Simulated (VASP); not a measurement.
# Bands of SnTe along high-symmetry lines, by element

SnTe, cubic, space group Fm3̄m (No. 225), with a = 6.302 Å. Computed with PBE and spin–orbit coupling in VASP (6 × 6 × 6 k-points). The size of the dots shows how much of each state lies on each element, as shares of the weight projected on atoms.

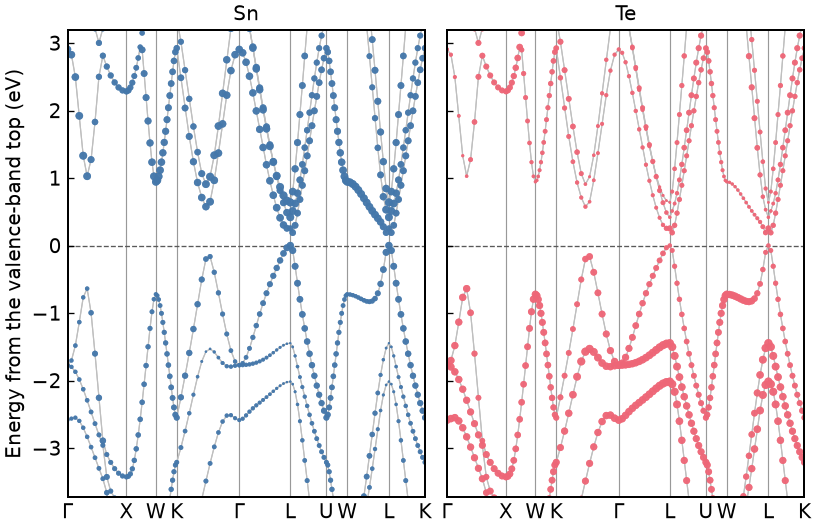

At the valence-band top, at L, 74 % of the weight lies on Sn and 26 % on Te. At the conduction-band bottom, between L and U (about 7 % of the way from L), 60 % of the weight lies on Sn and 40 % on Te. Along this path the valence-band top lies at L and the conduction-band bottom between L and U (about 7 % of the way from L). The gap between them is 0.19 eV and indirect; the smallest vertical gap is 0.25 eV, at L. Another minimum, between L and W (about 7 % of the way from L), lies only 1 meV higher. PBE as a rule gives too small a gap, so the measured one is probably larger.

Run time: 81 s on 2 MPI ranks of Intel Xeon 6975P-C (Granite Rapids), shared host (VASP, SCF and bands, PBE+D3(BJ), spin-orbit, SnTe, 2 atoms, k-mesh 6×6×6, cutoff 400 eV).
